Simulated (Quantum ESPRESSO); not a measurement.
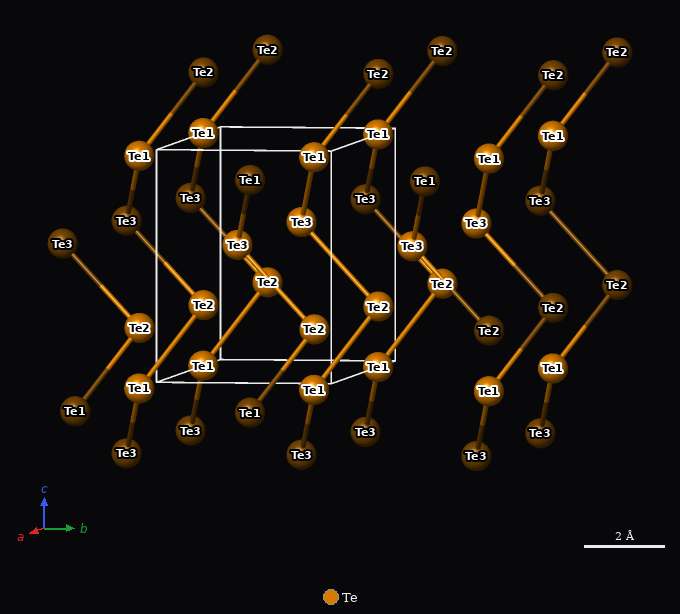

**Figure 1.** The input geometry (ball-and-stick view of the cell of the calculation, set on other vectors, repeated 2 × 2 × 1, seen slightly off an axis; neighbours outside the cell are drawn fainter; atoms are numbered from 1 in the order of the input). An atom can appear more than once, as a periodic image. Near neighbours in the periodic cell (some may lie outside the picture): Te has 2 Te at 2.82 to 2.92 Å.

Fields calculation of Te (part 1 of 2)

Te (P1, 3 atoms in the cell), computed with Kohn-Sham DFT of a periodic cell, PBE, spin-orbit coupling, PseudoDojo 0.4 FR PBE stringent, no spin polarisation (Quantum ESPRESSO 7.5).

The structure derives from an entry of the Crystallography Open Database.

Log:
```
This program is part of the open-source Quantum ESPRESSO suite
     for quantum simulation of materials; please cite
         "P. Giannozzi et al., J. Phys.:Condens. Matter 21 395502 (2009);
         "P. Giannozzi et al., J. Phys.:Condens. Matter 29 465901 (2017);
         "P. Giannozzi et al., J. Chem. Phys. 152 154105 (2020);
          URL
     in publications or presentations arising from this work. More details at

     G-vector sticks info
     --------------------
     sticks:   dense  smooth     PW     G-vecs:    dense   smooth      PW
     Sum        1763    1763    495                79179    79179   11823

     Using Slab Decomposition

     bravais-lattice index     =            0
     lattice parameter (alat)  =       8.5514  a.u.
     unit-cell volume          =     686.8196 (a.u.)^3
     number of atoms/cell      =            3
     number of atomic types    =            1
     number of electrons       =        72.00
     number of Kohn-Sham states=           96
     kinetic-energy cutoff     =      90.0000  Ry
     charge density cutoff     =     360.0000  Ry
     scf convergence threshold =      6.0E-10
     mixing beta               =       0.5000
     number of iterations used =            8  plain     mixing
     Exchange-correlation= PBE
                           (   1   4   3   4   0   0   0)
     Non magnetic calculation with spin-orbit

     celldm(1)=   8.551383  celldm(2)=   0.000000  celldm(3)=   0.000000
     celldm(4)=   0.000000  celldm(5)=   0.000000  celldm(6)=   0.000000

     crystal axes: (cart. coord. in units of alat)
               a(1) = (   0.999910  -0.005388  -0.012318 )
               a(2) = (  -0.504622   0.842013   0.012120 )
               a(3) = (  -0.016383   0.009156   1.309023 )

     reciprocal axes: (cart. coord. in units 2 pi/alat)
               b(1) = (  1.003433  0.601241  0.008353 )
               b(2) = (  0.006319  1.191536 -0.008255 )
               b(3) = (  0.009384 -0.005375  0.764084 )

     PseudoPot. # 1 for Te read from file:
     Te.upf
     Pseudo is Norm-conserving + core correction, Zval = 24.0
     Generated using ONCVPSP code by D. R. Hamann
     Using radial grid of 1324 points, 10 beta functions with:
                l(1) =   0
                l(2) =   0
                l(3) =   1
                l(4) =   1
                l(5) =   1
                l(6) =   1
                l(7) =   2
                l(8) =   2
                l(9) =   2
               l(10) =   2

     atomic species   valence    mass     pseudopotential
     Te               24.00   127.60000     Te( 1.00)

     No symmetry found

   Cartesian axes

     site n.     atom                  positions (alat units)
         1        Te     tau(   1) = (   0.3620556   0.6115724  -0.0001444  )
         2        Te     tau(   2) = (  -0.1466653   0.2326052   0.8759421  )
         3        Te     tau(   3) = (   0.2635146   0.0016024   0.4330273  )

     number of k points=    10
                       cart. coord. in units 2pi/alat
        k(    1) = (   0.0000000   0.0000000   0.0000000), wk =   0.0555556
        k(    2) = (  -0.0046919   0.0026874  -0.3820419), wk =   0.0555556
        k(    3) = (   0.0021065   0.3971788  -0.0027516), wk =   0.1111111
        k(    4) = (  -0.0025854   0.3998662  -0.3847935), wk =   0.1111111
        k(    5) = (   0.3344778   0.2004138   0.0027844), wk =   0.1111111
        k(    6) = (   0.3297859   0.2031012  -0.3792575), wk =   0.1111111
        k(    7) = (   0.3365843   0.5975926   0.0000328), wk =   0.1111111
        k(    8) = (   0.3318924   0.6002800  -0.3820091), wk =   0.1111111
        k(    9) = (   0.3323713  -0.1967651   0.0055360), wk =   0.1111111
        k(   10) = (   0.3276794  -0.1940776  -0.3765059), wk =   0.1111111

     Dense  grid:    79179 G-vectors     FFT dimensions: (  54,  54,  72)

     Initial potential from superposition of free atoms

     starting charge      71.9994, renormalised to      72.0000
     Starting wfcs are   78 randomized atomic wfcs +   18 random wfcs

     Self-consistent Calculation

     iteration #  1     ecut=    90.00 Ry     beta= 0.50
     Davidson diagonalization with overlap
     ethr =  1.00E-02,  avg # of iterations =  6.0

     Threshold (ethr) on eigenvalues was too large:
     Diagonalizing with lowered threshold

     Davidson diagonalization with overlap
     ethr =  1.97E-05,  avg # of iterations =  5.2

     total energy              =   -1686.66270156 Ry
     estimated scf accuracy    <       0.01373707 Ry

     iteration #  2     ecut=    90.00 Ry     beta= 0.50
     Davidson diagonalization with overlap
     ethr =  1.91E-05,  avg # of iterations =  1.1

     total energy              =   -1686.66327070 Ry
     estimated scf accuracy    <       0.00248197 Ry

     iteration #  3     ecut=    90.00 Ry     beta= 0.50
     Davidson diagonalization with overlap
     ethr =  3.45E-06,  avg # of iterations =  1.8

     total energy              =   -1686.66336886 Ry
     estimated scf accuracy    <       0.00028744 Ry

     iteration #  4     ecut=    90.00 Ry     beta= 0.50
     Davidson diagonalization with overlap
     ethr =  3.99E-07,  avg # of iterations =  2.7

     total energy              =   -1686.66340694 Ry
     estimated scf accuracy    <       0.00008403 Ry

     iteration #  5     ecut=    90.00 Ry     beta= 0.50
     Davidson diagonalization with overlap
     ethr =  1.17E-07,  avg # of iterations =  2.0

     total energy              =   -1686.66342244 Ry
     estimated scf accuracy    <       0.00000547 Ry

     iteration #  6     ecut=    90.00 Ry     beta= 0.50
     Davidson diagonalization with overlap
     ethr =  7.59E-09,  avg # of iterations =  2.0

     total energy              =   -1686.66342313 Ry
     estimated scf accuracy    <       0.00000067 Ry

     iteration #  7     ecut=    90.00 Ry     beta= 0.50
     Davidson diagonalization with overlap
     ethr =  9.36E-10,  avg # of iterations =  2.0

     total energy              =   -1686.66342329 Ry
     estimated scf accuracy    <       0.00000008 Ry

     iteration #  8     ecut=    90.00 Ry     beta= 0.50
     Davidson diagonalization with overlap
     ethr =  1.08E-10,  avg # of iterations =  2.0

     total energy              =   -1686.66342330 Ry
     estimated scf accuracy    <          5.6E-09 Ry

     iteration #  9     ecut=    90.00 Ry     beta= 0.50
     Davidson diagonalization with overlap
     ethr =  7.75E-12,  avg # of iterations =  2.0

     End of self-consistent calculation

          k = 0.0000 0.0000 0.0000 (  9891 PWs)   bands (ev):

  -149.4892-149.4892-149.4845-149.4845-149.4738-149.4738-106.3054-106.3054
  -106.3008-106.3008-106.2898-106.2898 -96.6552 -96.6552 -96.6509 -96.6509
   -96.6381 -96.6381 -96.5366 -96.5366 -96.5315 -96.5315 -96.5221 -96.5221
   -27.8417 -27.8417 -27.8263 -27.8263 -27.8041 -27.8041 -27.6905 -27.6905
   -27.6828 -27.6828 -27.6735 -27.6735 -26.4165 -26.4165 -26.3939 -26.3939
   -26.3462 -26.3462 -26.2857 -26.2857 -26.2737 -26.2737 -26.2453 -26.2453
   -26.2119 -26.2119 -26.1987 -26.1987 -26.1906 -26.1906  -3.2966  -3.2966
    -0.0530  -0.0530   0.0712   0.0712   7.0871   7.0871   7.2993   7.2993
     7.7435   7.7435   8.6299   8.6299   8.6976   8.6976   9.4624   9.4624
    10.8306  10.8306  11.5889  11.5889  12.1910  12.1910  15.2697  15.2697
    15.3451  15.3451  16.2130  16.2130  16.6384  16.6384  16.6848  16.6848
    16.9366  16.9366  17.0374  17.0374  17.8659  17.8659  17.9444  17.9444

          k =-0.0047 0.0027-0.3820 (  9914 PWs)   bands (ev):

  -149.4892-149.4892-149.4845-149.4845-149.4738-149.4738-106.3054-106.3054
  -106.3008-106.3008-106.2898-106.2898 -96.6552 -96.6552 -96.6509 -96.6509
   -96.6381 -96.6381 -96.5366 -96.5366 -96.5315 -96.5315 -96.5221 -96.5221
   -27.8439 -27.8439 -27.8218 -27.8218 -27.8065 -27.8065 -27.6906 -27.6906
   -27.6833 -27.6833 -27.6732 -27.6732 -26.4237 -26.4237 -26.3755 -26.3755
   -26.3586 -26.3586 -26.2898 -26.2898 -26.2645 -26.2645 -26.2519 -26.2519
   -26.2077 -26.2077 -26.2001 -26.2001 -26.1912 -26.1912  -2.4648  -2.4648
    -2.3464  -2.3464   2.1180   2.1180   6.2249   6.2249   7.4770   7.4770
     7.7852   7.7852   8.8785   8.8785   9.1047   9.1047   9.4577   9.4577
    10.5361  10.5361  10.8393  10.8393  11.1303  11.1303  14.3460  14.3460
    15.4581  15.4581  15.7194  15.7194  17.4129  17.4129  17.8133  17.8133
    18.2831  18.2831  19.0677  19.0677  19.7178  19.7178  20.4223  20.4227

          k = 0.0021 0.3972-0.0028 (  9882 PWs)   bands (ev):

  -149.4892-149.4892-149.4845-149.4845-149.4738-149.4738-106.3054-106.3054
  -106.3008-106.3008-106.2898-106.2898 -96.6552 -96.6552 -96.6509 -96.6509
   -96.6381 -96.6381 -96.5366 -96.5366 -96.5315 -96.5315 -96.5221 -96.5221
   -27.8413 -27.8407 -27.8266 -27.8260 -27.8040 -27.8036 -27.6926 -27.6922
   -27.6815 -27.6808 -27.6728 -27.6724 -26.4156 -26.4152 -26.3941 -26.3934
   -26.3467 -26.3465 -26.2835 -26.2833 -26.2725 -26.2721 -26.2492 -26.2477
   -26.2176 -26.2167 -26.1958 -26.1945 -26.1898 -26.1888  -2.5811  -2.5805
    -0.2900  -0.2841   0.0701   0.0749   5.3522   5.3945   5.9109   6.0587
     6.5827   6.7726   7.9436   8.0106   9.1482   9.2497   9.4499   9.5409
    10.9435  11.0078  11.3182  11.3328  13.2098  13.2255  13.6023  13.6246
    16.2112  16.2340  17.3643  17.3776  18.1976  18.2148  18.8085  18.8411
    19.7736  19.7920  20.0815  20.1535  20.5250  20.5561  21.6737  21.6947

          k =-0.0026 0.3999-0.3848 (  9887 PWs)   bands (ev):

  -149.4892-149.4892-149.4845-149.4845-149.4738-149.4738-106.3054-106.3054
  -106.3008-106.3008-106.2898-106.2898 -96.6552 -96.6552 -96.6509 -96.6509
   -96.6381 -96.6381 -96.5366 -96.5366 -96.5315 -96.5315 -96.5221 -96.5221
   -27.8441 -27.8438 -27.8211 -27.8205 -27.8067 -27.8062 -27.6919 -27.6914
   -27.6834 -27.6825 -27.6718 -27.6713 -26.4234 -26.4233 -26.3749 -26.3744
   -26.3586 -26.3584 -26.2864 -26.2857 -26.2668 -26.2655 -26.2545 -26.2526
   -26.2119 -26.2096 -26.2011 -26.2003 -26.1884 -26.1875  -1.8775  -1.8746
    -1.7747  -1.7716   0.8349   0.8364   5.1589   5.1995   6.4619   6.5848
     6.7750   6.8712   7.9397   7.9885   8.2147   8.2839   9.2147   9.2905
    11.5463  11.7362  12.3180  12.4823  12.6421  12.7886  14.7010  14.8253
    15.8591  15.8825  17.2388  17.2924  17.5170  17.5835  18.0993  18.1372
    18.8351  18.8514  19.4542  19.4774  19.9135  19.9419  20.2145  20.2351

          k = 0.3345 0.2004 0.0028 (  9913 PWs)   bands (ev):

  -149.4892-149.4892-149.4845-149.4845-149.4738-149.4738-106.3054-106.3054
  -106.3008-106.3008-106.2898-106.2898 -96.6552 -96.6552 -96.6509 -96.6509
   -96.6381 -96.6381 -96.5366 -96.5366 -96.5315 -96.5315 -96.5221 -96.5221
   -27.8415 -27.8411 -27.8266 -27.8262 -27.8041 -27.8036 -27.6922 -27.6916
   -27.6827 -27.6818 -27.6725 -27.6722 -26.4158 -26.4157 -26.3938 -26.3934
   -26.3468 -26.3467 -26.2845 -26.2839 -26.2719 -26.2710 -26.2493 -26.2480
   -26.2167 -26.2160 -26.1989 -26.1979 -26.1877 -26.1868  -2.6178  -2.6172
    -0.3685  -0.3632   0.1394   0.1435   5.3582   5.4072   5.9209   6.0533
     6.7007   6.8723   7.8885   7.9484   9.2169   9.3045   9.5443   9.6400
    11.0213  11.0828  11.4829  11.5063  13.1049  13.1208  13.6324  13.6570
    16.2411  16.2637  17.4872  17.4998  18.0553  18.0706  18.8695  18.8977
    19.6204  19.6389  20.0476  20.1414  20.4780  20.5232  21.5056  21.5211

          k = 0.3298 0.2031-0.3793 (  9924 PWs)   bands (ev):

  -149.4892-149.4892-149.4845-149.4845-149.4738-149.4738-106.3054-106.3054
  -106.3008-106.3008-106.2898-106.2898 -96.6552 -96.6552 -96.6509 -96.6509
   -96.6381 -96.6381 -96.5366 -96.5366 -96.5315 -96.5315 -96.5221 -96.5221
   -27.8442 -27.8440 -27.8214 -27.8209 -27.8066 -27.8060 -27.6914 -27.6908
   -27.6844 -27.6837 -27.6716 -27.6713 -26.4236 -26.4234 -26.3752 -26.3747
   -26.3584 -26.3583 -26.2870 -26.2864 -26.2661 -26.2652 -26.2538 -26.2530
   -26.2114 -26.2105 -26.2027 -26.2011 -26.1880 -26.1866  -1.9499  -1.9476
    -1.7642  -1.7616   0.8446   0.8461   5.1506   5.1863   6.4936   6.5936
     6.8879   6.9899   7.9995   8.0652   8.3045   8.3863   9.2589   9.3462
    11.5396  11.7028  12.2341  12.3340  12.7136  12.8856  14.7456  14.8778
    15.7934  15.8206  17.1901  17.2307  17.5213  17.5739  18.1345  18.1768
    18.9317  18.9500  19.4870  19.5170  19.8936  19.9095  20.3206  20.3395

          k = 0.3366 0.5976 0.0000 (  9903 PWs)   bands (ev):
```

The Quantum ESPRESSO run behind this (3 atoms in its input) took 4.2 min on one thread of Intel Xeon at 2.6 GHz (Ice Lake). The host was shared, so the time is rough.
